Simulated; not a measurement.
# BaS (Fm-3m): refractive index against wavelength

The refractive index of BaS (Fm-3m) below the direct gap (2.31 eV on the mesh) is read from one computed spectrum, n = √(Re ε).

Symmetry: Fm-3m, No. 225, cubic system. Conventional cell: a = 6.388 Å, b = 6.388 Å, c = 6.388 Å, α = 90.00°, β = 90.00°, γ = 90.00°. Ba on site a has 6 S at 3.19 Å as nearest neighbours. S on site b is surrounded by 6 Ba at 3.19 Å.

Method: PBE, independent particles, k-mesh 10×10×10 with interpolation inside its cells, Gaussian parameter 0.15 eV.

Launch of the response step: `dft run input.yaml --threads 4 --pin off --max-ram 8192MiB --backend cpu --events-out ev --progress --plain --runs-dir out`. The run took 4 s, on 4 threads of Intel(R) Xeon(R) 6975P-C (Granite Rapids), on a shared host.

```tsv
wavelength (nm)	photon energy E (eV)	n
3000	0.413	2.2915
2000	0.620	2.2992
1550	0.800	?
1310	0.946	2.3184
1064	1.165	2.3372
850	1.459	2.3719
```

In the single-oscillator model n² − 1 = E₀E_d/(E₀² − E²), so 1/(n² − 1) = E₀/E_d − E²/(E₀E_d) is linear in E².

Working, on the rows shown:

| x = E² (eV²) | y = 1/(n² − 1) |
| --- | --- |
| 0.170801 | 0.23524 |
| 0.384302 | 0.2333 |
| 0.895757 | 0.228573 |
| 1.35784 | 0.224089 |
| 2.12762 | 0.216174 |

Means: x̄ = 0.98727, ȳ = 0.22748. Σ(x − x̄)(y − ȳ) = -0.0241, Σ(x − x̄)² = 2.476. Slope = -0.0241 / 2.476 = -0.00973; intercept = ȳ − slope · x̄ = 0.23708. Turned back into n, the line misses the rows shown by at most 0.00094.

Question: What does the fit predict for the withheld row, and how well does it do?

Answer: At x = 0.63984 the line gives y = 0.23086, that is 2.3090. The run gave 2.3086, so the interpolation is off by 0.00045, 0.6 % of the range in the table.

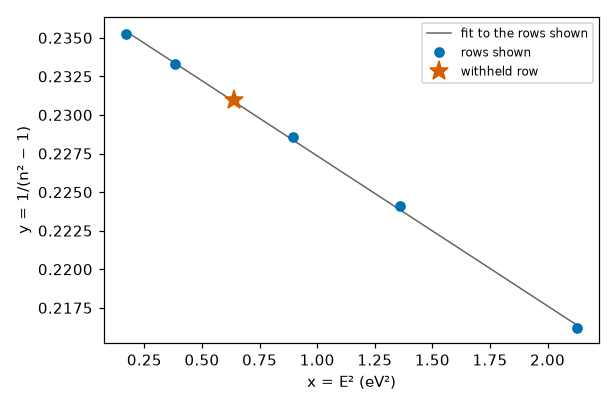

Refitted with all rows, the slope is -0.009743 and the intercept 0.23711. These give E₀ = √(intercept/−slope) = 4.93 eV and E_d = E₀/intercept = 20.8 eV; E₀ is 2.1 times the direct gap. The electronic limit at long wavelengths, without lattice vibrations, is n = √(1 + 1/intercept) = 2.284. Excitons are left out and so are local fields; PBE gaps are as a rule too small. Spin-orbit coupling is left out.

[Logs are printed without paths, hosts, clocks, repeated set-up lines and the standing remarks that a program may print on its own settings, such as how far it seeks lower states.]
